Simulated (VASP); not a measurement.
# KCl (Sylvite): K into a neighbouring K vacancy

How hard is this move in KCl (Sylvite): K into a neighbouring K vacancy? Both ends are relaxed first, then a band of images between them. The start is a cell from a database of measured crystal structures.

Main program and level: VASP 6.6.1; PBEsol; plane waves and PAW (K_pv, Cl).

### 1. The host crystal

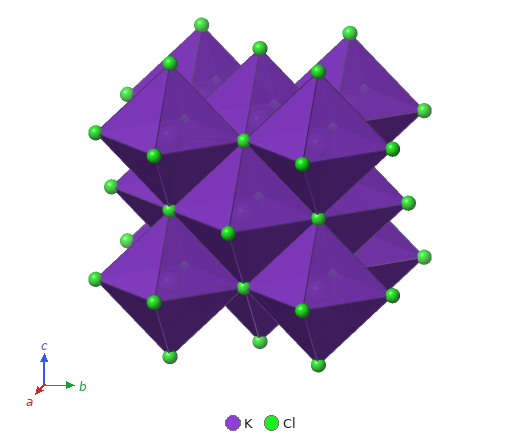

The cell as given, slightly off an axis (potassium purple, chlorine green). This picture shows the conventional cell, with its axes. Some periodic images of atoms are drawn too.

Structure file:

```cif
data_structure
_symmetry_space_group_name_H-M 'P 1'
_symmetry_Int_Tables_number 1
_cell_length_a 4.4498
_cell_length_b 4.4498
_cell_length_c 4.4498
_cell_angle_alpha 60.000
_cell_angle_beta 60.000
_cell_angle_gamma 60.000
_cell_volume 62.30
loop_
_atom_site_label
_atom_site_type_symbol
_atom_site_fract_x
_atom_site_fract_y
_atom_site_fract_z
_atom_site_occupancy
K1 K 0.00000 0.00000 0.00000 1
Cl2 Cl 0.50000 0.50000 0.50000 1
```

### 2. Relax the host

The later steps need the crystal at this functional's own lattice; a raised cutoff keeps the stress reliable while the cell changes.

Contents of INCAR:

```
SYSTEM = KCl
PREC = Accurate
ENCUT = 350
EDIFF = 1E-06
NELM = 120
ISMEAR = 0
SIGMA = 0.1
LREAL = .FALSE.
ALGO = Normal
GGA = PS
NBANDS = 13
LORBIT = 11
LWAVE = .FALSE.
LCHARG = .FALSE.
KPAR = 6
LASPH = .TRUE.
IBRION = 2
NSW = 40
ISIF = 3
EDIFFG = -0.02
POTIM = 0.4
```

Contents of POSCAR:

```
KCl
1.0
    0.0000000000      3.1464700000      3.1464700000
    3.1464700000      0.0000000000      3.1464700000
    3.1464700000      3.1464700000      0.0000000000
K Cl
1 1
Direct
    0.0000000000      0.0000000000      0.0000000000
    0.5000000000      0.5000000000      0.5000000000
```

Contents of KPOINTS:

```
Automatic mesh
0
Gamma
5 5 5
0 0 0
```

The projector-augmented-wave data sets are K_pv and Cl (PBE family, release 64).

Run with:

```console
$ mpirun -np 6 vasp_std
```

What it wrote:

```text
[banner, memory and clock lines left out]
running    6 mpi-ranks, on    1 nodes
 distrk:  each k-point on    1 cores,    6 groups
 distr:  one band on    1 cores,    1 groups

 POSCAR found type information on POSCAR K Cl
 POSCAR found :  2 types and       2 ions
|                                                                             |
|           W    W    AA    RRRRR   N    N  II  N    N   GGGG   !!!           |
|           W    W   A  A   R    R  NN   N  II  NN   N  G    G  !!!           |
|           W    W  A    A  R    R  N N  N  II  N N  N  G       !!!           |
|           W WW W  AAAAAA  RRRRR   N  N N  II  N  N N  G  GGG   !            |
|           WW  WW  A    A  R   R   N   NN  II  N   NN  G    G                |
|           W    W  A    A  R    R  N    N  II  N    N   GGGG   !!!           |
|                                                                             |
|     For optimal performance we recommend to set                             |
|       NCORE = 2 up to number-of-cores-per-socket                            |
|     NCORE specifies how many cores store one orbital (NPAR=cpu/NCORE).      |
|     This setting can greatly improve the performance of VASP for DFT.       |
|     The default, NCORE=1 might be grossly inefficient on modern             |
|     multi-core architectures or massively parallel machines. Do your        |
|     Unfortunately you need to use the default for GW and RPA                |
|     calculations (for HF NCORE is supported but not extensively tested      |
|     yet).                                                                   |
|                                                                             |

|                                                                             |
|               ----> ADVICE to this user running VASP <----                  |
|                                                                             |
|     You enforced a specific xc type in the INCAR file but a different       |
|     [... a line on the potential file left out ...]
|     I HOPE YOU KNOW WHAT YOU ARE DOING!                                     |
|                                                                             |

 LDA part: xc-table for (Slater+PW92), standard interpolation
 POSCAR, INCAR and KPOINTS ok, starting setup
 FFT: planning ... GRIDC
 FFT: planning ... GRID_SOFT
 FFT: planning ... GRID
 WAVECAR not read
 entering main loop
       N       E                     dE             d eps       ncg     rms          rms(c)
DAV:   1     0.538013688063E+02    0.53801E+02   -0.50476E+03   300   0.680E+02
DAV:   2    -0.362867028965E+01   -0.57430E+02   -0.54548E+02   316   0.155E+02
DAV:   3    -0.718025696135E+01   -0.35516E+01   -0.35417E+01   335   0.358E+01
DAV:   4    -0.721375911513E+01   -0.33502E-01   -0.33500E-01   285   0.407E+00
DAV:   5    -0.721421724629E+01   -0.45813E-03   -0.45813E-03   315   0.512E-01    0.278E+00
DAV:   6    -0.696982754512E+01    0.24439E+00   -0.47995E-01   290   0.370E+00    0.220E+00
DAV:   7    -0.695860483772E+01    0.11223E-01   -0.94483E-02   305   0.188E+00    0.128E+00
DAV:   8    -0.696904488012E+01   -0.10440E-01   -0.11723E-02   280   0.833E-01    0.147E-01
DAV:   9    -0.696971838814E+01   -0.67351E-03   -0.87594E-04   315   0.208E-01    0.910E-02
DAV:  10    -0.697010996759E+01   -0.39158E-03   -0.45861E-04   265   0.134E-01    0.350E-02
DAV:  11    -0.697010561325E+01    0.43543E-05   -0.21756E-05   310   0.262E-02    0.110E-02
DAV:  12    -0.697011126305E+01   -0.56498E-05   -0.10355E-05   260   0.193E-02    0.815E-03
DAV:  13    -0.697011089458E+01    0.36847E-06   -0.60848E-07   239   0.502E-03
   1 F= -.69701109E+01 E0= -.69701109E+01  d E =-.697011E+01
 curvature:   0.00 expect dE= 0.000E+00 dE for cont linesearch  0.000E+00
 trial: gam= 0.00000 g(F)=  0.408E-60 g(S)=  0.109E-09 ort = 0.000E+00 (trialstep = 0.100E+01)
 search vector abs. value=  0.209E-09
 reached required accuracy - stopping structural energy minimisation
```

Run time: 5.2 s. Hardware: 6 MPI ranks of Intel Xeon Platinum 8375C at 2.90GHz (Ice Lake), shared host; peak memory 0.84 GiB.

The logs omit lines about the potential files and the build; timing stands in the text.

Parts of OUTCAR (step 2):

```text
ion  position               nearest neighbor table
   1  0.000  0.000  0.000-   2 3.15   2 3.15   2 3.15   2 3.15   2 3.15   2 3.15
   2  0.500  0.500  0.500-   1 3.15   1 3.15   1 3.15   1 3.15   1 3.15   1 3.15

  LATTYP: Found a face centered cubic cell.
 ALAT       =     6.2929400000

 Subroutine GETGRP returns: Found 48 space group operations
 (whereof 48 operations were pure point group operations)

The static configuration has the point symmetry O_h .

 Found     10 irreducible k-points:

   k-points           NKPTS =     10   k-points in BZ     NKDIM =     10   number of bands    NBANDS=     13

   dimension x,y,z NGX =    28 NGY =   28 NGZ =   28
   dimension x,y,z NGXF=    56 NGYF=   56 NGZF=   56

   ENCUT  =  350.0 eV  25.72 Ry    5.07 a.u.   6.79  6.79  6.79*2*pi/ulx,y,z

   NELECT =      14.0000    total number of electrons

 k-points in reciprocal lattice and weights: Automatic mesh
   0.00000000  0.00000000  0.00000000       0.008
   0.20000000  0.00000000  0.00000000       0.064
   0.40000000  0.00000000  0.00000000       0.064
   0.20000000  0.20000000  0.00000000       0.048
   0.40000000  0.20000000  0.00000000       0.192
  -0.40000000  0.20000000  0.00000000       0.192
  -0.20000000  0.20000000  0.00000000       0.096
   0.40000000  0.40000000  0.00000000       0.048
  -0.40000000  0.40000000  0.00000000       0.096
  -0.40000000  0.40000000  0.20000000       0.192

 average (electrostatic) potential at core
       1 -14.1799       2 -95.7908

 E-fermi :  -2.7007

 k-point     1 :       0.0000    0.0000    0.0000
  band No.  band energies     occupation
    ...
      3     -13.7182      2.00000
      4     -13.7182      2.00000
      5      -3.1698      2.00000
      6      -3.1698      2.00000
      7      -3.1698      2.00000
      8       1.8421      0.00000
      9       5.1291      0.00000
     10       5.1291      0.00000
     11       5.1291      0.00000
     12       6.0411      0.00000
    ...

 k-point     2 :       0.2000    0.0000    0.0000
  band No.  band energies     occupation
    ...
      3     -13.7216      2.00000
      4     -13.6328      2.00000
      5      -3.6111      2.00000
      6      -3.2898      2.00000
      7      -3.2898      2.00000
      8       2.7288      0.00000
      9       4.9047      0.00000
     10       5.6358      0.00000
     11       5.6358      0.00000
     12       6.5918      0.00000
    ...

 k-point     3 :       0.4000    0.0000    0.0000
  band No.  band energies     occupation
    ...
      3     -13.7270      2.00000
      4     -13.5049      2.00000
      5      -4.1782      2.00000
      6      -3.4713      2.00000
      7      -3.4713      2.00000
      8       4.0703      0.00000
      9       5.1568      0.00000
     10       6.9423      0.00000
     11       6.9423      0.00000
     12       7.8326      0.00000
    ...

  Total        0.0000433      0.0000433      0.0000433      0.0000000      0.0000000      0.0000000
  in kB        0.0011135      0.0011135      0.0011135      0.0000000      0.0000000      0.0000000
  external PRESSURE =       0.0011135 kB  Pullay stress =       0.0000000 kB

  energy-cutoff  :      350.00
  volume of cell :       62.30
      direct lattice vectors                 reciprocal lattice vectors
     0.000000000  3.146470000  3.146470000    -0.158908237  0.158908237  0.158908237
     3.146470000  0.000000000  3.146470000     0.158908237 -0.158908237  0.158908237
     3.146470000  3.146470000  0.000000000     0.158908237  0.158908237 -0.158908237

 POSITION                                       TOTAL-FORCE (eV/Angst)
 -----------------------------------------------------------------------------------
      0.00000      0.00000      0.00000         0.000000     -0.000000      0.000000
      3.14647      3.14647      3.14647         0.000000      0.000000     -0.000000
 -----------------------------------------------------------------------------------
    total drift:                                0.000000      0.000000      0.000000

  FREE ENERGIE OF THE ION-ELECTRON SYSTEM (eV)
  ---------------------------------------------------
  free  energy   TOTEN  =        -6.9701108946 eV

  energy  without entropy=       -6.9701108946  energy(sigma->0) =       -6.97011089

 reached required accuracy - stopping structural energy minimisation

 total charge
# of ion       s       p       d       tot
------------------------------------------
    1        0.069   6.090   0.071   6.231
    2        1.578   3.538   0.000   5.117
--------------------------------------------------
tot          1.647   9.629   0.071  11.347

[... 3 further parts left out ...]
```

CONTCAR:

```
KCl
   1.00000000000000
     0.0000000000000000    3.1464699999999999    3.1464699999999999
     3.1464699999999999    0.0000000000000000    3.1464699999999999
     3.1464699999999999    3.1464699999999999    0.0000000000000000
  K               Cl
     1     1
Direct
     0.0000000000000000    0.0000000000000000    0.0000000000000000
     0.5000000000000000    0.5000000000000000    0.5000000000000000
```

The gap is read on the k-mesh alone, so it is an upper bound where the band edges lie off the mesh. The PAW data sets were made with PBE, which is usual practice but a small mismatch for other functionals. The run keeps the 48 symmetry operations of its start, so it cannot find a distortion of lower symmetry.

Little changed from the start: no atom moved by 0.005 Å and no cell edge by 0.1 %.

This step gave:

```yaml
electronic_cycles: 13
electrons: 14
free_energy_toten: -6.970 eV
fermi_energy: -2.701 eV
metallic: no
gap_on_the_k_mesh: 5.012 eV
least_direct_gap_on_the_k_mesh: 5.012 eV
```

The start already met the threshold, so nothing moved.

### 3. Relax the start

System of this step: K26Cl27 (Sylvite). The cell holds 53 atoms: 26 K and 27 Cl. Its edges and angles: a = 13.349 Å, b = 13.349 Å, c = 13.349 Å, α = 60.0°, β = 60.0°, γ = 60.0°. It derives from KCl (Sylvite). Nearest the centre at fractional (0.000, 0.000, 0.167): Cl45 at 2.22 Å, Cl33 at 2.23 Å, K1 at 2.24 Å, Cl52 at 3.82 Å, Cl29 at 3.83 Å, K3 at 3.85 Å, K19 at 3.85 Å, K7 at 3.86 Å. The cell carries charge −1.

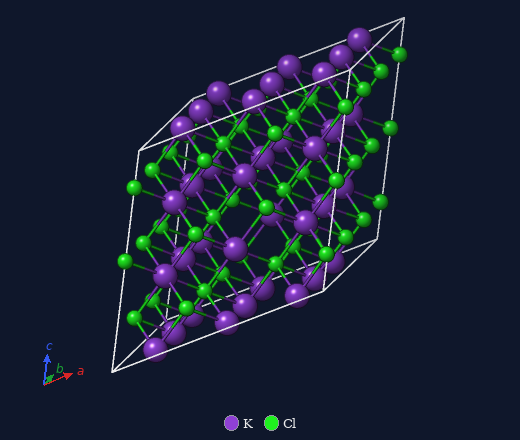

The cell of this step (potassium purple, chlorine green). Some periodic images of atoms are drawn too.

A path needs two true minima; the start is relaxed with symmetry off.

This cell carries charge -1, set by NELECT and balanced by a uniform background.

Contents of INCAR:

```
SYSTEM = K26Cl27
PREC = Normal
ENCUT = 280
EDIFF = 1E-05
NELM = 120
ISMEAR = 0
SIGMA = 0.05
LREAL = Auto
ALGO = Fast
GGA = PS
NELECT = 372
NBANDS = 228
LORBIT = 11
LWAVE = .FALSE.
LCHARG = .FALSE.
NCORE = 6
LASPH = .TRUE.
IBRION = 2
NSW = 60
ISIF = 2
EDIFFG = -0.05
POTIM = 0.4
MAXMIX = 40
ISYM = 0
```

Contents of POSCAR:

```
K26Cl27
1.0
    0.0000000000      9.4394100000      9.4394100000
    9.4394100000      0.0000000000      9.4394100000
    9.4394100000      9.4394100000      0.0000000000
K Cl
26 27
Direct
    0.0008543659     -0.0001542436      0.3342197926
    0.0028125568     -0.0018667888      0.6657723566
    0.0015706953      0.3325350854     -0.0003394360
    0.0002976910      0.3341940049      0.3330958627
    0.0000968544      0.3322149758      0.6662246425
   -0.0009021547      0.6669491710      0.0009863170
    0.0005645039      0.6661194142      0.3322238965
    0.0027293984      0.6660702921      0.6666791003
    0.3340191570     -0.0010561267     -0.0046882206
    0.3342371560     -0.0004433661      0.3328821723
    0.3295116278      0.0030216449      0.6681322488
    0.3325567962      0.3355147535      0.0021467562
    0.3323093243      0.3347121626      0.3308654393
    0.3311938004      0.3340252616      0.6662057149
    0.3323046907      0.6674870972     -0.0009730749
    0.3327335199      0.6661937612      0.3340085460
    0.3339883183      0.6666914876      0.6678998653
    0.6677773744     -0.0021731470      0.0004395000
    0.6655686311      0.0030355872      0.3321604909
    0.6650324704      0.0009691135      0.6656550432
    0.6658578248      0.3320611381      0.0013868258
    0.6675567731      0.3314542887      0.3328661019
    0.6654750949      0.3310314932      0.6694674906
    0.6673793511      0.6653235894      0.0018820688
    0.6685910507      0.6652792793      0.3330027859
    0.6637820404      0.6664116513      0.6688198581
    0.1671322746      0.1678437966      0.1652564485
    0.1634676901      0.1673333599      0.4997435716
    0.1657722598      0.1662045411      0.8356680104
    0.1676360352      0.5000230756      0.1666413690
    0.1659096438      0.5005561028      0.5013004586
    0.1656748002      0.4962228093      0.8365620828
    0.1653385185      0.8316414856      0.1680647347
    0.1665377923      0.8352895355      0.4987489555
    0.1687998391      0.8337826180      0.8326179470
    0.4970623489      0.1663958151      0.1677488605
    0.4972951262      0.1679126253      0.5024690705
    0.5005471463      0.1679250194      0.8323806292
    0.4992216057      0.4992643596      0.1674741933
    0.4991127143      0.5022981566      0.4986967532
    0.4941576298      0.5006169817      0.8359452346
    0.5009853309      0.8302272664      0.1710797618
    0.5010582686      0.8304937636      0.5001896250
    0.5007308827      0.8337296442      0.8318648675
    0.8338700744      0.1657558911      0.1667186972
    0.8328825055      0.1651038100      0.4997731874
    0.8309780213      0.1667063798      0.8333074240
    0.8316763992      0.5015427278      0.1682109154
    0.8321034590      0.5007456590      0.5003381724
    0.8319539784      0.4989230642      0.8353110642
    0.8307062025      0.8337228689      0.1680427978
    0.8355974896      0.8345170625      0.4969083654
    0.8324834787      0.8296536159      0.8345223529
```

Contents of KPOINTS:

```
Automatic mesh
0
Gamma
1 1 1
0 0 0
```

Run with:

```console
$ mpirun -np 6 vasp_gam
```

What it wrote:

```text
[banner, memory and clock lines left out]
running    6 mpi-ranks, on    1 nodes
 distrk:  each k-point on    6 cores,    1 groups
 distr:  one band on    6 cores,    1 groups

 POSCAR found type information on POSCAR K Cl
 POSCAR found :  2 types and      53 ions
 [... a notice as in an earlier step ...]

 [... a notice as in an earlier step ...]

 LDA part: xc-table for (Slater+PW92), standard interpolation
 POSCAR, INCAR and KPOINTS ok, starting setup
 FFT: planning ... GRIDC
 FFT: planning ... GRID_SOFT
 FFT: planning ... GRID
 WAVECAR not read
 entering main loop
       N       E                     dE             d eps       ncg     rms          rms(c)
DAV:   1     0.321488551217E+04    0.32149E+04   -0.12270E+05   472   0.960E+02
DAV:   2     0.265557290615E+03   -0.29493E+04   -0.28179E+04   616   0.285E+02
DAV:   3    -0.171301392672E+03   -0.43686E+03   -0.43450E+03   536   0.102E+02
DAV:   4    -0.191247599924E+03   -0.19946E+02   -0.19896E+02   512   0.225E+01
DAV:   5    -0.191574832659E+03   -0.32723E+00   -0.32694E+00   608   0.354E+00BRMIX: very serious problems
 the old and the new charge density differ
 old charge density:   371.00000 new  372.00000
    0.153E+01
RMM:   6    -0.184336585040E+03    0.72382E+01   -0.15254E+01   456   0.450E+00    0.113E+01
RMM:   7    -0.184191215478E+03    0.14537E+00   -0.91558E+00   456   0.330E+00    0.795E+00
RMM:   8    -0.184720158708E+03   -0.52894E+00   -0.27488E+00   456   0.239E+00    0.523E+00
RMM:   9    -0.184386804996E+03    0.33335E+00   -0.42166E-01   456   0.971E-01    0.215E+00
RMM:  10    -0.184370265617E+03    0.16539E-01   -0.40167E-01   456   0.781E-01    0.274E-01
RMM:  11    -0.184381061742E+03   -0.10796E-01   -0.56973E-02   469   0.326E-01    0.480E-01
RMM:  12    -0.184382668176E+03   -0.16064E-02   -0.13820E-02   520   0.152E-01    0.608E-01
RMM:  13    -0.184377250629E+03    0.54175E-02   -0.15604E-02   456   0.162E-01    0.102E-01
RMM:  14    -0.184377495101E+03   -0.24447E-03   -0.31504E-03   458   0.788E-02    0.679E-02
RMM:  15    -0.184377452795E+03    0.42307E-04   -0.26092E-04   404   0.271E-02    0.391E-02
RMM:  16    -0.184377448809E+03    0.39855E-05   -0.21154E-04   401   0.206E-02    0.135E-02
RMM:  17    -0.184377457175E+03   -0.83660E-05   -0.11087E-04   383   0.141E-02    0.299E-02
RMM:  18    -0.184377458569E+03   -0.13941E-05   -0.13343E-05   288   0.573E-03
   1 F= -.18437746E+03 E0= -.18437746E+03  d E =-.184377E+03
 curvature:   0.00 expect dE= 0.000E+00 dE for cont linesearch  0.000E+00
 trial: gam= 0.00000 g(F)=  0.650E-01 g(S)=  0.000E+00 ort = 0.000E+00 (trialstep = 0.100E+01)
 search vector abs. value=  0.650E-01
 bond charge predicted
       N       E                     dE             d eps       ncg     rms          rms(c)
DAV:   1    -0.184424864353E+03   -0.47407E-01   -0.43911E+00   496   0.309E+00    0.794E-01
RMM:   2    -0.184462752053E+03   -0.37888E-01   -0.28127E-01   456   0.822E-01    0.125E+00
RMM:   3    -0.184438128283E+03    0.24624E-01   -0.11086E-01   456   0.507E-01    0.215E-01
RMM:   4    -0.184438862240E+03   -0.73396E-03   -0.13185E-02   458   0.192E-01    0.206E-01
RMM:   5    -0.184438569373E+03    0.29287E-03   -0.18661E-03   456   0.721E-02    0.120E-01
RMM:   6    -0.184438559657E+03    0.97168E-05   -0.20391E-03   459   0.522E-02    0.673E-02
RMM:   7    -0.184438657981E+03   -0.98324E-04   -0.16588E-03   466   0.537E-02    0.994E-02
RMM:   8    -0.184438540397E+03    0.11758E-03   -0.39458E-04   445   0.306E-02    0.424E-02
RMM:   9    -0.184438529032E+03    0.11364E-04   -0.46966E-05   344   0.132E-02    0.204E-02
RMM:  10    -0.184438522512E+03    0.65199E-05   -0.46813E-05   341   0.893E-03
   2 F= -.18443852E+03 E0= -.18443852E+03  d E =-.610639E-01
[...]
3 F= -.18457383E+03 E0= -.18457383E+03  d E =-.196375E+00
[...]
4 F= -.18462062E+03 E0= -.18462062E+03  d E =-.243157E+00
[...]
5 F= -.18463915E+03 E0= -.18463915E+03  d E =-.261692E+00
[...]
6 F= -.18465945E+03 E0= -.18465945E+03  d E =-.203047E-01
[...]
7 F= -.18469028E+03 E0= -.18469028E+03  d E =-.511270E-01
[...]
8 F= -.18469083E+03 E0= -.18469083E+03  d E =-.516848E-01
 curvature:  -5.65 expect dE=-0.764E-02 dE for cont linesearch -0.388E-06
 trial: gam= 0.16867 g(F)=  0.135E-02 g(S)=  0.000E+00 ort = 0.273E-04 (trialstep = 0.398E+01)
 search vector abs. value=  0.167E-02
 bond charge predicted
       N       E                     dE             d eps       ncg     rms          rms(c)
DAV:   1    -0.184688768780E+03    0.20649E-02   -0.19469E+00   488   0.186E+00    0.618E-01
RMM:   2    -0.184695239542E+03   -0.64708E-02   -0.65813E-02   456   0.411E-01    0.311E-01
RMM:   3    -0.184696010995E+03   -0.77145E-03   -0.15357E-02   460   0.185E-01    0.213E-01
RMM:   4    -0.184695581364E+03    0.42963E-03   -0.17596E-03   456   0.807E-02    0.138E-01
RMM:   5    -0.184695503255E+03    0.78108E-04   -0.10222E-03   462   0.465E-02    0.112E-01
RMM:   6    -0.184695463558E+03    0.39697E-04   -0.19337E-04   440   0.257E-02    0.572E-02
RMM:   7    -0.184695462463E+03    0.10953E-05   -0.12551E-04   373   0.170E-02    0.495E-02
RMM:   8    -0.184695453701E+03    0.87623E-05   -0.44348E-05   367   0.123E-02
   9 F= -.18469545E+03 E0= -.18469545E+03  d E =-.461882E-02
 ZBRENT: can't locate minimum, use default step
 trial-energy change:   -0.004619  1 .order   -0.004726   -0.005396   -0.004057
 step:  15.9193(harm= 16.0358)  dis= 0.04645  next Energy=  -184.701706 (dE=-0.109E-01)
 reached required accuracy - stopping structural energy minimisation
```

Wall time 5.4 min (6 MPI ranks); peak memory 1.1 GiB; 29 min of CPU time.

(Part 1 of 5 ends here.)

[Lines on the potential files, build, host, timing and source positions are cut from VASP's logs without a mark.]

[Logs are printed without paths, hosts, clocks, repeated set-up lines and the standing remarks that a program may print on its own settings, such as how far it seeks lower states.]

[Hosts, paths, dates, database ids (printed as entryN), source tags and the programs' standing remarks are cut or masked in the printed files.]

[Runs that stopped without an error message from VASP are left out.]
